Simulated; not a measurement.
**Run report: HfO₂, single-point calculation (part 1 of 2)**

HfO₂ (slab, 24 atoms in the cell), computed with DFT PBE+D3(BJ), scalar-relativistic, plane waves, PAW, no spin polarisation.

The structure derives from an entry of the Crystallography Open Database. It belongs to a series of runs on one base structure; here: the slab at its places in the relaxed adsorbed structure. Figures and captions count atoms from 1; the log counts them from 0 in places.

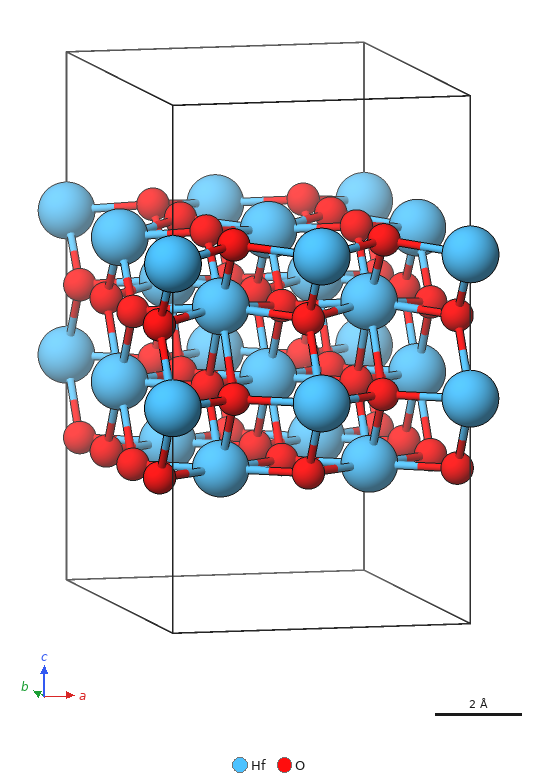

Fig. 1: The input geometry (ball-and-stick view of the 1 × 2 repeat of the cell, with the vacuum cut short, seen slightly off an axis). An atom can appear more than once, as a periodic image.

The input
```yaml
crystal:
  lattice:
    - [7.1741418973, 0.0, 0.0]
    - [0.0, 5.0728843847, 0.0]
    - [0.0, 0.0, 24.1561064229]
  atoms:
    - { symbol: Hf, position: [0.25, 0.5, 0.3311792] }
    - { symbol: Hf, position: [0.75, 0.5, 0.3311792] }
    - { symbol: O, position: [0.5, 0.75, 0.3311792] }
    - { symbol: O, position: [0.0, 0.75, 0.3311792] }
    - { symbol: O, position: [0.5, 0.25, 0.3311792] }
    - { symbol: O, position: [0.0, 0.25, 0.3311792] }
    - { symbol: Hf, position: [0.5, 0.0, 0.4054269054] }
    - { symbol: Hf, position: [0.0, 0.0, 0.4054269054] }
    - { symbol: O, position: [0.75, 0.25, 0.4054269054] }
    - { symbol: O, position: [0.25, 0.25, 0.4054269054] }
    - { symbol: O, position: [0.75, 0.75, 0.4054269054] }
    - { symbol: O, position: [0.25, 0.75, 0.4054269054] }
    - { symbol: Hf, position: [0.7490756181, 0.5000183503, 0.489501143] }
    - { symbol: Hf, position: [0.2510079932, 0.5000276105, 0.4894493957] }
    - { symbol: O, position: [-0.0001007016, 0.7482731118, 0.4803256848] }
    - { symbol: O, position: [0.5001180234, 0.7482473124, 0.4814241826] }
    - { symbol: O, position: [-0.0001019307, 0.2516702887, 0.4802778927] }
    - { symbol: O, position: [0.5001474209, 0.2515654767, 0.4814479034] }
    - { symbol: Hf, position: [0.0004347493, 0.0001529175, 0.5461849437] }
    - { symbol: Hf, position: [0.500318802, -9.67723e-05, 0.5487227073] }
    - { symbol: O, position: [0.2474547032, 0.2412513145, 0.5562023157] }
    - { symbol: O, position: [0.7526185959, 0.2411556344, 0.5563729846] }
    - { symbol: O, position: [0.247665952, 0.7589201648, 0.5562295098] }
    - { symbol: O, position: [0.7523889043, 0.7590516874, 0.556377503] }
basis:
  ecutwfc: 420
kpoints:
  mp_grid: { grid: [2, 3, 1] }
hamiltonian:
  xc: pbe
  dispersion: d3bj
scf:
  occupations: { method: gaussian, width: 0.05 }
output:
  forces: true
  eigenvalues: true
  write_density: true
  volumetric_format: npy
efield:
  axis: 3
  dipole_correction: true
  ramp_width: 0.04
```

Run on 4 threads of Intel Xeon (Granite Rapids), 64 GiB of memory available, shared host.

Launch command:
```bash
dft run input.yaml --threads 4 --pin off --max-ram 10240MiB --backend cpu --events-out ev --progress --plain --runs-dir out
```

The program's output
```
Engine: dft, x86_64-unknown-linux-gnu
Pseudopotentials: kind: paw
Pseudopotential: Hf, paw, valence charge 26, recommended cutoff 420 eV (normal), Hf.paw
Pseudopotential: O, paw, valence charge 6, recommended cutoff 420 eV (normal), O.paw
Functional definition: PBE
  parameter kappa = 0.804
  parameter beta = 0.06672455060314922
  exchange = pbe_x(kappa = kappa, mu = beta*pi^2/3)
  correlation = pbe_c(beta = beta)
Crystal: 24 atoms, lattice volume = 879.127 Å³
Basis set: ecut = 420 eV, 17179 PW (Γ), exchange–correlation on 96×72×324 points (8 copies of the dense FFT grid, shifted against one another)
Bands: 183, of which v1, the nominal top of the filled ones, is band 152 counted from 1 (151 counted from 0)
Symmetry: 1 space group operations
Space group: P1 (ITA 1), of the structure as read, at distance tolerance 9.6e-5 Å
k-points: 4 of 6 (time reversal used)
Non-local potential: Hf, projectors of the file, l = 0: 3, l = 1: 2, l = 2: 2, l = 3: 3
Non-local potential: O, projectors of the file, l = 0: 2, l = 1: 2, l = 2: 1
PAW form: soft (Blöchl's): semilocal exchange-correlation on the pseudo side does not see the compensation charge
PAW one-centre angular grid: Hf, 590 points (default); XC on 64 Gauss nodes
PAW one-centre angular grid: O, 110 points (default); XC on 64 Gauss nodes
Initial density: superposition of atomic densities (neutral atoms: chi_scale 0, normalization atom), corrected by the library's trained network
Initial wavefunctions: pseudopotential atomic-orbital guess
Functional: x = pbe(κ = 0.804, μ = 0.2195149727645171), c = pbe(β = 0.06672455060314922)
SCF iter   1: F=—  HF=-134887.476523 eV  |F-HF|=—  |Δ(HF+E_count)|=         —  Δρ=3.84e-3  dr2=1.49e-1  ethr=1.77e-3  p=0.008 e·Å  D=1.71e-3 V/Å  ΔV_dip=-0.04 eV  dr2_dipole=1.33e-3  V_vac-E_F(+/−)=3.04/3.08 eV  ⟨swp⟩=5.8  Hψ=2691  notcnv=0  defer=25
efield: sawtooth ramp at fractional position 0.9238 (placed from the atoms, in the widest stretch of the axis that holds none; the zero of the levels goes with the place), width 0.0400; the density the first Hamiltonian is built on has a dipole p = 0.008 e·Å; the dipole correction subtracts the counter field D = 1.71e-3 V/Å, which shifts the + side's vacuum level by -0.04 eV against the − side's; the planar-averaged density in the ramp window peaks in size at 5.6e-6 e/Å³
preconditioner: auto → Resta (q_TF=auto, 2.286 Å⁻¹)  ε∞=2.6  [insulator: Δε(μ)=1.773 eV  Ē_g=17.060 eV  σ=0.050 eV  W_gap=1.00  n_scr=182 (ndim 8)  ℏωp=21.3 eV  f_vac=0.662  D(μ)=0.00/eV (n_scr^D=0)  ε∞_Penn≈2.6  vacuum switching on, ρ_ref=2.1e-2 e/Å³]
SCF iter   2: F=—  HF=-134887.481338 eV  |F-HF|=—  |Δ(HF+E_count)|=   4.82e-3  Δρ=2.59e-3  dr2=4.12e-2  ethr=4.89e-5  p=0.035 e·Å  D=7.29e-3 V/Å  ΔV_dip=-0.18 eV  dr2_dipole=1.68e-4  V_vac-E_F(+/−)=2.68/2.85 eV  ⟨swp⟩=2.0  Hψ=1407  notcnv=0  defer=104
SCF iter   3: F=—  HF=-134887.475843 eV  |F-HF|=—  |Δ(HF+E_count)|=   5.50e-3  Δρ=8.76e-4  dr2=6.04e-3  ethr=1.36e-5  p=0.043 e·Å  D=8.89e-3 V/Å  ΔV_dip=-0.21 eV  dr2_dipole=5.30e-5  V_vac-E_F(+/−)=2.65/2.86 eV  ⟨swp⟩=2.0  Hψ=1080  notcnv=0  defer=104
SCF iter   4: F=—  HF=-134887.477518 eV  |F-HF|=—  |Δ(HF+E_count)|=   1.68e-3  Δρ=2.69e-4  dr2=6.64e-4  ethr=1.99e-6  p=0.053 e·Å  D=1.09e-2 V/Å  ΔV_dip=-0.26 eV  dr2_dipole=1.45e-5  V_vac-E_F(+/−)=2.51/2.78 eV  ⟨swp⟩=2.0  Hψ=968  notcnv=0  defer=104
SCF iter   5: F=—  HF=-134887.477601 eV  |F-HF|=—  |Δ(HF+E_count)|=   8.24e-5  Δρ=1.00e-4  dr2=7.10e-5  ethr=2.18e-7  p=0.057 e·Å  D=1.18e-2 V/Å  ΔV_dip=-0.28 eV  dr2_dipole=6.99e-8  V_vac-E_F(+/−)=2.48/2.76 eV  ⟨swp⟩=2.0  Hψ=1220  notcnv=0  defer=104
SCF iter   6: F=—  HF=-134887.477929 eV  |F-HF|=—  |Δ(HF+E_count)|=   3.29e-4  Δρ=4.85e-5  dr2=1.82e-5  ethr=2.34e-8  p=0.058 e·Å  D=1.19e-2 V/Å  ΔV_dip=-0.29 eV  dr2_dipole=6.40e-8  V_vac-E_F(+/−)=2.47/2.76 eV  ⟨swp⟩=2.5  Hψ=1338  notcnv=0  defer=104
SCF iter   7: F=—  HF=-134887.477938 eV  |F-HF|=—  |Δ(HF+E_count)|=   8.72e-6  Δρ=1.52e-5  dr2=2.43e-6  ethr=5.99e-9  p=0.057 e·Å  D=1.18e-2 V/Å  ΔV_dip=-0.29 eV  dr2_dipole=1.10e-7  V_vac-E_F(+/−)=2.47/2.76 eV  ⟨swp⟩=2.0  Hψ=1231  notcnv=0  defer=104
SCF iter   8: F=—  HF=-134887.477938 eV  |F-HF|=—  |Δ(HF+E_count)|=   4.64e-7  Δρ=4.63e-6  dr2=1.62e-7  ethr=7.99e-10  p=0.058 e·Å  D=1.19e-2 V/Å  ΔV_dip=-0.29 eV  dr2_dipole=5.32e-10  V_vac-E_F(+/−)=2.47/2.76 eV  ⟨swp⟩=2.5  Hψ=1245  notcnv=0  defer=104
SCF iter   9: F=-134887.477939 eV  HF=-134887.477939 eV  |F-HF|=9.37e-9  |Δ(HF+E_count)|=   2.28e-7  Δρ=2.34e-6  dr2=4.92e-8  ethr=3.29e-11  p=0.058 e·Å  D=1.19e-2 V/Å  ΔV_dip=-0.29 eV  dr2_dipole=9.21e-10  V_vac-E_F(+/−)=2.47/2.76 eV  ⟨swp⟩=16.5  Hψ=3963  notcnv=0
SCF 1 converged in 9 iterations: F = -134887.477939 eV  dr2 = 4.92e-8
  greatest PAW one-centre occupation: 0.999 electrons in one spin orbital (limit 2), on the Hf atom at site 7 (counted from 0), in its partial waves of l = 3
SCF converged after 9 iterations
Free energy (F): -134887.477939 eV
Harris-Foulkes:  -134887.477939 eV  (|F-HF|=9.37e-9)
Internal energy: -134887.477939 eV  (E = F + TS)
E sigma→0 (E₀):  -134887.477939 eV
Fermi energy:    3.475368 eV
Dipole field:    D = 0.011883 V/Å  (p = 0.057731 e·Å, saw-weighted, corrected)
Work function:   Φ+ = 2.4699 eV   Φ− = 2.7569 eV
Levels:          The Fermi level and band energies are counted from a zero that moves with the ramp; work functions are not
--- Per-component energies (eV) ---
  E_band       = -4018.775641
  E_kinetic    = 6146.311892
  E_local      = -513551.981436  (includes V_loc(G=0)·N_el)
  E_nonlocal   = -9180.978089
  E_hartree    = 252672.274366
  E_xc         = -3572.297881
  E_vxc        = -3624.966448  (∫ρ·V_xc dr)
  E_paw        = -57936.608314  (= ΣΔE_a)
  E_vpaw       = 10848.186602  (= ΣTr[D̂ρ^β])
  E_aug_tail   = 0.039481  (compensation charges beyond the density's cutoff)
  E_efield     = 0.000343  (sawtooth field / dipole correction)
  E_vefield    = 0.033493  (∫n·V_field dr)
  E_ewald      = 190539.627801
  E_disp       = -3.866102  (pairwise vdW)
  E_smearing   = -0.000000  (= −TS)
  E_closure    = 0.000000  (closes the sum)
  Σ components = -134887.477939   (vs F -134887.477939, Δ=0.00e0)
--- Forces (eV/Å), atoms counted from 1 ---
  atom   1  Hf    -0.02506642     0.00001701     4.60894630
  atom   2  Hf     0.02519438    -0.00011323     4.61393325
  atom   3  O     -0.00122546    -0.91826887    -0.91906851
  atom   4  O      0.00137937    -0.94503735    -0.94858217
  atom   5  O     -0.00126784     0.91812386    -0.91943238
  atom   6  O      0.00145841     0.94380082    -0.94711455
  atom   7  Hf     0.00699093     0.00055732    -3.40056253
  atom   8  Hf    -0.00754404    -0.00083420    -3.47511088
  atom   9  O     -0.08239403     0.43135772     0.31119262
  atom  10  O      0.08440148     0.43114411     0.31916525
  atom  11  O     -0.07876084    -0.43008915     0.31256051
  atom  12  O      0.08019691    -0.42993915     0.31933904
  atom  13  Hf     0.13886699    -0.00063618    -1.20578437
  atom  14  Hf    -0.13819051     0.00009967    -1.23923430
  atom  15  O      0.01037706    -0.03554330     0.59664572
  atom  16  O     -0.00001243     0.18820122     0.74722819
  atom  17  O      0.00920804     0.03724558     0.59884322
  atom  18  O     -0.00097270    -0.18596102     0.74623308
  atom  19  Hf    -0.04369114    -0.00162330    -0.71742738
  atom  20  Hf     0.00779351    -0.00096920    -1.65720078
  atom  21  O      0.24200618    -0.20081880     0.58387324
  atom  22  O     -0.23533649    -0.18399613     0.54797635
  atom  23  O      0.24067439     0.20024538     0.57847078
  atom  24  O     -0.23408594     0.18303727     0.54497349
  max |Σ_I F_I| component: 1.37e-4 eV/Å
--- Band table (eV) ---
  k-point 0: bands = ["-60.4909", "-60.1945", "-59.9254", "-59.9208", "-59.7355", "-59.7310", "-59.2926", "-59.2493", "-29.4464", "-29.2694", "-29.2062", "-29.1154", "-29.0127", "-28.8253", "-28.7764", "-28.6636", "-28.6260", "-28.6255", "-28.6207", "-28.5896", "-28.5646", "-28.5197", "-28.3833", "-28.3150", "-28.3098", "-28.0799", "-28.0756", "-28.0161", "-27.9772", "-27.9681", "-27.9372", "-27.8432", "-17.3286", "-16.3973", "-16.3096", "-15.9896", "-15.9378", "-15.7075", "-15.4537", "-15.3384",
      "-14.9761", "-14.9553", "-14.8362", "-14.5982", "-14.4696", "-14.1197", "-13.9692", "-13.5451", "-10.4497", "-10.4364", "-10.4042", "-10.3763", "-10.3743", "-10.3095", "-10.2922", "-10.1347", "-10.1200", "-10.0921", "-10.0647", "-10.0642", "-10.0000", "-9.9814", "-9.8224", "-9.8217", "-9.8187", "-9.8099", "-9.7959", "-9.7954", "-9.7925", "-9.7894", "-9.7892", "-9.7844", "-9.7653", "-9.7647", "-9.7589", "-9.7328", "-9.7296", "-9.7284", "-9.7236", "-9.7069",
      "-9.6909", "-9.6673", "-9.6528", "-9.6485", "-9.6411", "-9.6406", "-9.5662", "-9.5595", "-9.5520", "-9.4969", "-9.1810", "-9.1779", "-9.1730", "-9.1687", "-9.1661", "-9.1600", "-9.1433", "-9.1293", "-9.1246", "-9.1244", "-9.1204", "-9.1187", "-9.1050", "-9.0519", "-4.9888", "-4.7139", "-4.5579", "-4.0256", "-3.7581", "-3.6541", "-3.4254", "-3.3498", "-2.7770", "-2.7052", "-2.6836", "-2.6297", "-2.5074", "-2.4337", "-2.4151", "-2.2846",
      "-2.2668", "-1.9114", "-1.8091", "-1.4282", "-1.4166", "-1.3167", "-1.3080", "-1.1174", "-1.1012", "-0.9275", "-0.8698", "-0.7266", "-0.5348", "-0.5061", "-0.2756", "-0.2537", "-0.1544", "-0.1479", "-0.0435", "0.0687", "0.1284", "0.3871", "0.5175", "0.8996", "0.9096", "0.9556", "1.0862", "1.3154", "1.4427", "1.5513", "2.3089", "2.7212", "4.2296", "4.4178", "4.7016", "4.9294", "4.9617", "5.0948", "5.3427", "5.5517",
      "5.5689", "5.7569", "5.9467", "6.0585", "6.0715", "6.1057", "6.1159", "6.2817", "6.3855", "6.5923", "6.7381", "6.8491", "6.8601", "6.9030", "6.9123", "6.9826", "7.0145", "7.1209", "7.3408", "7.7298", "7.9705", "8.2463", "8.3032"]
```

Time and hardware: the PBE+D3(BJ) single point behind this (24 atoms in its input) took 13 s of wall time on 4 threads of Intel Xeon 6975P-C (Granite Rapids). The machine was shared, and the program was a development build.
